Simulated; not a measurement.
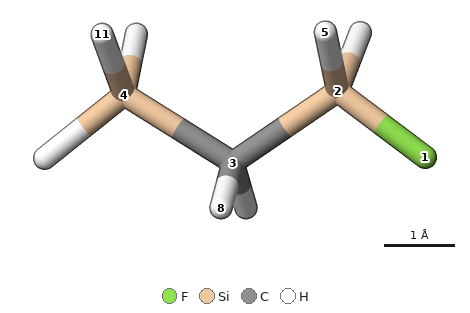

Fig. 1: The starting structure (stick view, seen at a tilt; atoms are numbered from 1 in the order of the input).

**Molecular dynamics, with input and output: CH₇FSi₂ (part 1 of 2)**

System: CH₇FSi₂, SMILES F[SiH2]C[SiH3].
Method: RKS PBE/def2-SVP.

The geometry comes from this level: PBE0-D4/def2-TZVP. Figures and captions count atoms from 1; the log counts them from 0 in places.

## Input
```yaml
crystal:
  periodic: [false, false, false]
  atoms:
    - {symbol: F, position_ang: [-0.253615, 1.784662, -2.290149]}
    - {symbol: Si, position_ang: [-0.344789, 1.329101, -0.755339]}
    - {symbol: C, position_ang: [0.244999, -0.418277, -0.581546]}
    - {symbol: Si, position_ang: [0.203322, -1.091837, 1.168993]}
    - {symbol: H, position_ang: [0.503593, 2.257726, 0.031795]}
    - {symbol: H, position_ang: [-1.763964, 1.455339, -0.341028]}
    - {symbol: H, position_ang: [-0.371155, -1.065101, -1.215813]}
    - {symbol: H, position_ang: [1.273936, -0.483252, -0.952266]}
    - {symbol: H, position_ang: [0.694121, -2.494392, 1.198014]}
    - {symbol: H, position_ang: [-1.185535, -1.062953, 1.699400]}
    - {symbol: H, position_ang: [1.064386, -0.268115, 2.058440]}
basis:
  gaussian: {orbitals: def2-SVP}
hamiltonian: {xc: {name: PBE}}
md: {timestep: 2 fs, n_steps: 50, ensemble: nve, temperature: 1000, initial_velocities: maxwell_boltzmann, seed: 610}
```

Machine: 4 threads of AMD EPYC, 23 GiB of memory available, shared host.

Launched with:
```bash
dft run in.yaml --threads 4 --pin off --events-out ev --progress --plain --max-ram 10444MiB
```

## Output
```
Functional definition: PBE
  name "PBE"
  cite "Perdew, Burke & Ernzerhof, Phys. Rev. Lett. 77, 3865 (1996) doi:10.1103/PhysRevLett.77.3865"
  parent pbe
  parameter kappa = 0.804
  parameter beta = 0.06672455060314922
  exchange = pbe_x(kappa = kappa, mu = beta*pi^2/3)
  correlation = pbe_c(beta = beta)
1104 factors; their error is unknown
mean field evaluation 1: about -19596.4635 eV, gradient 5.8e1 eV
mean field evaluation 2: about -19584.3297 eV, gradient 8.8e1 eV
mean field evaluation 4: about -19604.1606 eV, gradient 4.7e0 eV
mean field evaluation 8: about -19604.2040 eV, gradient 1.9e-1 eV
mean field evaluation 16: about -19604.1234 eV, gradient 7.4e-5 eV
mean field -19604.12343125 eV, -720.4382479462 hartree, gradient 2.0e-5 eV, S^2 0.000000; 0 other end points of the search recorded, 0 dependent functions left out
the calculation of the forces begins
reference -19604.12346888 eV, -720.4382493290 hartree; 25, 25 occupied and 74, 74 virtual orbitals, 1104 factors
md step     0: t =     0.00 fs  T =  1000.0 K  F+E_penalty+E_count = -19604.12343125 eV  E_kin = 1.163340 eV  conserved = -19602.96009126 eV  (26 SCF iters)
these checks for a lower state are left out or cut short: starts, cluster_reference, orbital_swaps, neighbouring_geometries, increment
1104 factors; their error is unknown
mean field -19603.68475480 eV, -720.4221268840 hartree, gradient 2.5e-5 eV, S^2 0.000000; 0 other end points of the search recorded, 0 dependent functions left out
the calculation of the forces begins
reference -19603.68479265 eV, -720.4221282752 hartree; 25, 25 occupied and 74, 74 virtual orbitals, 1104 factors
md step     1: t =     2.00 fs  T =   741.4 K  F+E_penalty+E_count = -19603.68475480 eV  E_kin = 0.862453 eV  conserved = -19602.82230215 eV  (26 SCF iters)
[... from here on the SCF iterations and repeated set-up lines of each step are left out, up to the last step ...]
md step     2: t =     4.00 fs  T =   572.9 K  F+E_penalty+E_count = -19603.55148225 eV  E_kin = 0.666525 eV  conserved = -19602.88495744 eV  (27 SCF iters)
md step     3: t =     6.00 fs  T =   442.1 K  F+E_penalty+E_count = -19603.36493452 eV  E_kin = 0.514298 eV  conserved = -19602.85063614 eV  (27 SCF iters)
md step     4: t =     8.00 fs  T =   487.5 K  F+E_penalty+E_count = -19603.43502847 eV  E_kin = 0.567115 eV  conserved = -19602.86791391 eV  (26 SCF iters)
md step     5: t =    10.00 fs  T =   634.3 K  F+E_penalty+E_count = -19603.63654567 eV  E_kin = 0.737939 eV  conserved = -19602.89860651 eV  (27 SCF iters)
md step     6: t =    12.00 fs  T =   557.0 K  F+E_penalty+E_count = -19603.50749904 eV  E_kin = 0.647964 eV  conserved = -19602.85953479 eV  (26 SCF iters)
md step     7: t =    14.00 fs  T =   615.4 K  F+E_penalty+E_count = -19603.61017567 eV  E_kin = 0.715952 eV  conserved = -19602.89422415 eV  (27 SCF iters)
md step     8: t =    16.00 fs  T =   709.0 K  F+E_penalty+E_count = -19603.72853500 eV  E_kin = 0.824751 eV  conserved = -19602.90378435 eV  (26 SCF iters)
md step     9: t =    18.00 fs  T =   495.1 K  F+E_penalty+E_count = -19603.44080354 eV  E_kin = 0.576014 eV  conserved = -19602.86478971 eV  (27 SCF iters)
md step    10: t =    20.00 fs  T =   466.2 K  F+E_penalty+E_count = -19603.38784821 eV  E_kin = 0.542332 eV  conserved = -19602.84551647 eV  (29 SCF iters)
md step    11: t =    22.00 fs  T =   603.1 K  F+E_penalty+E_count = -19603.62135811 eV  E_kin = 0.701553 eV  conserved = -19602.91980487 eV  (27 SCF iters)
md step    12: t =    24.00 fs  T =   602.5 K  F+E_penalty+E_count = -19603.55449610 eV  E_kin = 0.700903 eV  conserved = -19602.85359292 eV  (27 SCF iters)
md step    13: t =    26.00 fs  T =   574.4 K  F+E_penalty+E_count = -19603.54918394 eV  E_kin = 0.668237 eV  conserved = -19602.88094725 eV  (27 SCF iters)
md step    14: t =    28.00 fs  T =   349.0 K  F+E_penalty+E_count = -19603.23374751 eV  E_kin = 0.406047 eV  conserved = -19602.82770033 eV  (28 SCF iters)
md step    15: t =    30.00 fs  T =   451.1 K  F+E_penalty+E_count = -19603.36928786 eV  E_kin = 0.524786 eV  conserved = -19602.84450200 eV  (28 SCF iters)
md step    16: t =    32.00 fs  T =   619.3 K  F+E_penalty+E_count = -19603.63342838 eV  E_kin = 0.720417 eV  conserved = -19602.91301142 eV  (27 SCF iters)
md step    17: t =    34.00 fs  T =   346.7 K  F+E_penalty+E_count = -19603.19426464 eV  E_kin = 0.403379 eV  conserved = -19602.79088524 eV  (27 SCF iters)
md step    18: t =    36.00 fs  T =   489.9 K  F+E_penalty+E_count = -19603.47989296 eV  E_kin = 0.569967 eV  conserved = -19602.90992634 eV  (28 SCF iters)
md step    19: t =    38.00 fs  T =   633.7 K  F+E_penalty+E_count = -19603.63778335 eV  E_kin = 0.737237 eV  conserved = -19602.90054607 eV  (27 SCF iters)
md step    20: t =    40.00 fs  T =   502.1 K  F+E_penalty+E_count = -19603.45473035 eV  E_kin = 0.584169 eV  conserved = -19602.87056105 eV  (27 SCF iters)
md step    21: t =    42.00 fs  T =   468.5 K  F+E_penalty+E_count = -19603.42479503 eV  E_kin = 0.545004 eV  conserved = -19602.87979120 eV  (27 SCF iters)
md step    22: t =    44.00 fs  T =   410.1 K  F+E_penalty+E_count = -19603.36478853 eV  E_kin = 0.477028 eV  conserved = -19602.88776057 eV  (27 SCF iters)
md step    23: t =    46.00 fs  T =   516.6 K  F+E_penalty+E_count = -19603.52881119 eV  E_kin = 0.600932 eV  conserved = -19602.92787898 eV  (27 SCF iters)
md step    24: t =    48.00 fs  T =   567.6 K  F+E_penalty+E_count = -19603.56616227 eV  E_kin = 0.660330 eV  conserved = -19602.90583230 eV  (26 SCF iters)
md step    25: t =    50.00 fs  T =   408.2 K  F+E_penalty+E_count = -19603.32876850 eV  E_kin = 0.474889 eV  conserved = -19602.85387958 eV  (27 SCF iters)
md step    26: t =    52.00 fs  T =   579.4 K  F+E_penalty+E_count = -19603.57099613 eV  E_kin = 0.674077 eV  conserved = -19602.89691930 eV  (27 SCF iters)
md step    27: t =    54.00 fs  T =   615.9 K  F+E_penalty+E_count = -19603.67649715 eV  E_kin = 0.716519 eV  conserved = -19602.95997787 eV  (27 SCF iters)
md step    28: t =    56.00 fs  T =   295.7 K  F+E_penalty+E_count = -19603.15216329 eV  E_kin = 0.344031 eV  conserved = -19602.80813228 eV  (27 SCF iters)
md step    29: t =    58.00 fs  T =   380.4 K  F+E_penalty+E_count = -19603.32429894 eV  E_kin = 0.442582 eV  conserved = -19602.88171667 eV  (27 SCF iters)
md step    30: t =    60.00 fs  T =   394.2 K  F+E_penalty+E_count = -19603.32475508 eV  E_kin = 0.458532 eV  conserved = -19602.86622357 eV  (27 SCF iters)
md step    31: t =    62.00 fs  T =   469.0 K  F+E_penalty+E_count = -19603.39940467 eV  E_kin = 0.545643 eV  conserved = -19602.85376163 eV  (27 SCF iters)
md step    32: t =    64.00 fs  T =   591.9 K  F+E_penalty+E_count = -19603.59602755 eV  E_kin = 0.688618 eV  conserved = -19602.90740961 eV  (27 SCF iters)
md step    33: t =    66.00 fs  T =   427.1 K  F+E_penalty+E_count = -19603.29106808 eV  E_kin = 0.496834 eV  conserved = -19602.79423452 eV  (27 SCF iters)
md step    34: t =    68.00 fs  T =   668.8 K  F+E_penalty+E_count = -19603.72698440 eV  E_kin = 0.777996 eV  conserved = -19602.94898843 eV  (28 SCF iters)
md step    35: t =    70.00 fs  T =   636.4 K  F+E_penalty+E_count = -19603.64653738 eV  E_kin = 0.740376 eV  conserved = -19602.90616158 eV  (26 SCF iters)
md step    36: t =    72.00 fs  T =   472.2 K  F+E_penalty+E_count = -19603.39304646 eV  E_kin = 0.549374 eV  conserved = -19602.84367294 eV  (28 SCF iters)
md step    37: t =    74.00 fs  T =   684.1 K  F+E_penalty+E_count = -19603.72314540 eV  E_kin = 0.795880 eV  conserved = -19602.92726510 eV  (27 SCF iters)
md step    38: t =    76.00 fs  T =   612.4 K  F+E_penalty+E_count = -19603.59449270 eV  E_kin = 0.712435 eV  conserved = -19602.88205809 eV  (27 SCF iters)
md step    39: t =    78.00 fs  T =   539.7 K  F+E_penalty+E_count = -19603.56920931 eV  E_kin = 0.627841 eV  conserved = -19602.94136852 eV  (27 SCF iters)
md step    40: t =    80.00 fs  T =   395.5 K  F+E_penalty+E_count = -19603.36052161 eV  E_kin = 0.460085 eV  conserved = -19602.90043678 eV  (28 SCF iters)
md step    41: t =    82.00 fs  T =   319.9 K  F+E_penalty+E_count = -19603.24207545 eV  E_kin = 0.372095 eV  conserved = -19602.86998031 eV  (27 SCF iters)
md step    42: t =    84.00 fs  T =   563.4 K  F+E_penalty+E_count = -19603.59110685 eV  E_kin = 0.655393 eV  conserved = -19602.93571349 eV  (27 SCF iters)
md step    43: t =    86.00 fs  T =   524.5 K  F+E_penalty+E_count = -19603.54765027 eV  E_kin = 0.610168 eV  conserved = -19602.93748242 eV  (27 SCF iters)
md step    44: t =    88.00 fs  T =   474.4 K  F+E_penalty+E_count = -19603.40527719 eV  E_kin = 0.551947 eV  conserved = -19602.85333056 eV  (27 SCF iters)
md step    45: t =    90.00 fs  T =   729.0 K  F+E_penalty+E_count = -19603.79694678 eV  E_kin = 0.848095 eV  conserved = -19602.94885218 eV  (26 SCF iters)
md step    46: t =    92.00 fs  T =   529.7 K  F+E_penalty+E_count = -19603.49159657 eV  E_kin = 0.616204 eV  conserved = -19602.87539299 eV  (26 SCF iters)
md step    47: t =    94.00 fs  T =   425.6 K  F+E_penalty+E_count = -19603.37490386 eV  E_kin = 0.495135 eV  conserved = -19602.87976931 eV  (27 SCF iters)
md step    48: t =    96.00 fs  T =   460.3 K  F+E_penalty+E_count = -19603.46375004 eV  E_kin = 0.535430 eV  conserved = -19602.92831984 eV  (28 SCF iters)
md step    49: t =    98.00 fs  T =   440.0 K  F+E_penalty+E_count = -19603.31431161 eV  E_kin = 0.511923 eV  conserved = -19602.80238812 eV  (28 SCF iters)
these checks for a lower state are left out or cut short: starts, cluster_reference, orbital_swaps, neighbouring_geometries, increment
1104 factors; their error is unknown
mean field -19603.79207286 eV, -720.4260707501 hartree, gradient 2.5e-5 eV, S^2 0.000000; 0 other end points of the search recorded, 0 dependent functions left out
the calculation of the forces begins
reference -19603.79210971 eV, -720.4260721042 hartree; 25, 25 occupied and 74, 74 virtual orbitals, 1104 factors
1104 factors; their error is unknown
mean field evaluation 416: about -19603.8741 eV, gradient 4.1e-2 eV
mean field -19603.79207286 eV, -720.4260707501 hartree, gradient 2.5e-5 eV, S^2 0.000000; 1 other end points of the search recorded, 0 dependent functions left out
the calculation of the forces begins
reference -19603.79210971 eV, -720.4260721042 hartree; 25, 25 occupied and 74, 74 virtual orbitals, 1104 factors
md step    50: t =   100.00 fs  T =   719.5 K  F+E_penalty+E_count = -19603.79207286 eV  E_kin = 0.837069 eV  conserved = -19602.95500405 eV  (26 SCF iters)
```

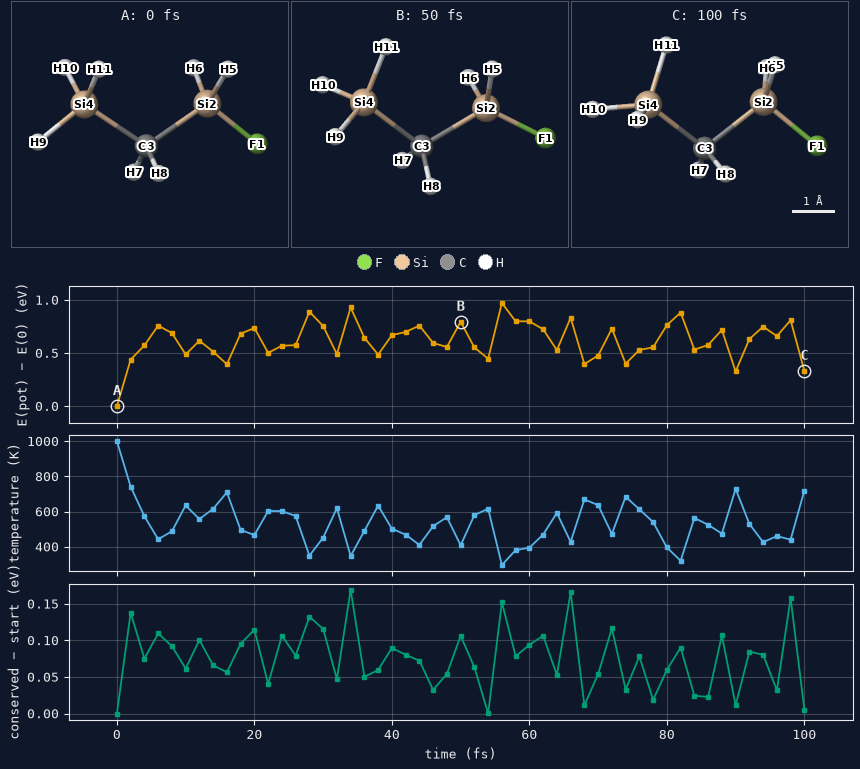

Fig. 2: Frames of the molecular dynamics (ball-and-stick, seen at a tilt) above the curves, on which the letters mark them. The trajectory kept here has 51 frames over 100 fs. The temperature starts at 1000 K, ranges from 296 to 1000 K and averages 514 K over the second half. The potential energy ends 0.331 eV above its first value. The conserved quantity stays within 0.17 eV. After an unweighted best fit of the last frame on the first, the root-mean-square displacement is 0.71 Å, and H9 has moved furthest (1.19 Å).

```
Total energy: -19603.79210971 eV, -720.4260721042 hartree
Atom 0 at    -0.090840     1.742584    -2.268122 Å, force    -0.026385     0.008765     0.564028 eV/Å
Atom 1 at    -0.385353     1.297726    -0.682234 Å, force    -0.014333     1.148691    -1.435948 eV/Å
Atom 2 at    -0.047520    -0.506948    -0.677499 Å, force     0.330369     0.184725     0.364756 eV/Å
Atom 3 at     0.275797    -1.018700     1.132198 Å, force    -1.366659    -0.692967    -0.098271 eV/Å
Atom 4 at     0.545402     2.025110     0.196118 Å, force     0.462208     0.247739     0.297259 eV/Å
Atom 5 at    -1.745677     1.843640    -0.435106 Å, force    -0.383542    -0.263194     0.261773 eV/Å
Atom 6 at    -0.878759    -0.921564    -1.291921 Å, force     0.469018    -0.554766     0.202325 eV/Å
Atom 7 at     0.938137    -0.464672    -1.206249 Å, force    -0.372844    -0.491218    -0.212673 eV/Å
Atom 8 at     1.664417    -1.452808     1.403035 Å, force     0.421645     0.090843    -0.016412 eV/Å
Atom 9 at    -0.646929    -2.168141     1.560063 Å, force     0.289181     0.320067    -0.137679 eV/Å
Atom 10 at    -0.132668     0.163757     1.969110 Å, force     0.191341     0.001315     0.210840 eV/Å
Dipole moment:     0.013271    -0.237294     0.188946 e Å
```

## Trajectory as extended XYZ (Å, eV, eV/Å), 19 of the 51 frames kept, from step=0 to step=50
```
11
Properties=species:S:1:pos:R:3:forces:R:3 step=0 time_fs=0.0 energy=-19604.12343 temperature=1000.0
F    -0.2536    1.7847   -2.2901    0.0856   0.4017  -1.3860
Si   -0.3448    1.3291   -0.7553   -0.0981  -0.1535   0.9245
C     0.2450   -0.4183   -0.5815   -0.0720   0.1048   0.2179
Si    0.2033   -1.0918    1.1690    0.0130  -0.0534   0.0368
H     0.5036    2.2577    0.0318    0.2059   0.1905   0.2172
H    -1.7640    1.4553   -0.3410   -0.3304   0.0006   0.1295
H    -0.3712   -1.0651   -1.2158   -0.2944  -0.3159  -0.3130
H     1.2739   -0.4833   -0.9523    0.4987  -0.0353  -0.1857
H     0.6941   -2.4944    1.1980    0.1085  -0.3168   0.0206
H    -1.1855   -1.0630    1.6994   -0.3042   0.0019   0.1298
H     1.0644   -0.2681    2.0584    0.1875   0.1753   0.2084
11
Properties=species:S:1:pos:R:3:forces:R:3 step=3 time_fs=6.0 energy=-19603.36494 temperature=442.1
F    -0.2546    1.8320   -2.3004    0.3799   0.3485  -0.6959
Si   -0.3322    1.3105   -0.7692   -1.6242   1.7594   1.1091
C     0.1718   -0.3885   -0.6038    3.3308  -4.4637  -1.0703
Si    0.2095   -1.1069    1.1937    1.1507   0.6612   0.6521
H     0.6092    2.1319    0.1939   -0.7294  -0.3954  -0.8022
H    -1.8807    1.4696   -0.4455    1.2403  -0.0429   0.0461
H    -0.2050   -1.2880   -1.2108   -0.7610   1.2408   0.3556
H     1.2920   -0.5696   -1.0745   -1.7944   0.9652   1.3298
H     0.8818   -2.5137    1.4003   -0.5770   0.8330  -0.4257
H    -1.2160   -1.0799    1.6950    0.1762  -0.1546   0.0718
H     1.1019   -0.1208    2.0764   -0.7919  -0.7515  -0.5705
11
Properties=species:S:1:pos:R:3:forces:R:3 step=6 time_fs=12.0 energy=-19603.50750 temperature=557.0
F    -0.2489    1.8852   -2.3230    0.4976  -0.0540   0.3227
Si   -0.3365    1.3081   -0.7724   -0.3077  -0.6932  -1.5840
C     0.1585   -0.4518   -0.6319   -2.4394  -2.2131   1.3701
Si    0.2257   -1.1141    1.2231   -1.5651   0.8788  -1.5604
H     0.5453    1.9340    0.1603    0.9065   1.0655   0.6796
H    -1.7141    1.4843   -0.5116   -1.7565   0.3551   0.6926
H    -0.3329   -1.3040   -1.2047    0.0408   1.0114   0.1412
H     1.1405   -0.4308   -0.9463    3.2406  -0.1800  -0.9771
H     0.9252   -2.3478    1.4800    0.4175  -1.1999  -0.1415
H    -1.2048   -1.1459    1.7185    0.1864  -0.1800   0.0452
H     0.9452   -0.1412    1.9701    0.7794   1.2093   1.0116
```

Timing: the run behind this (11 atoms in its input) took 34 s (wall time) on 4 threads of AMD EPYC 7B13. The machine was shared with other jobs. The program was a development build.
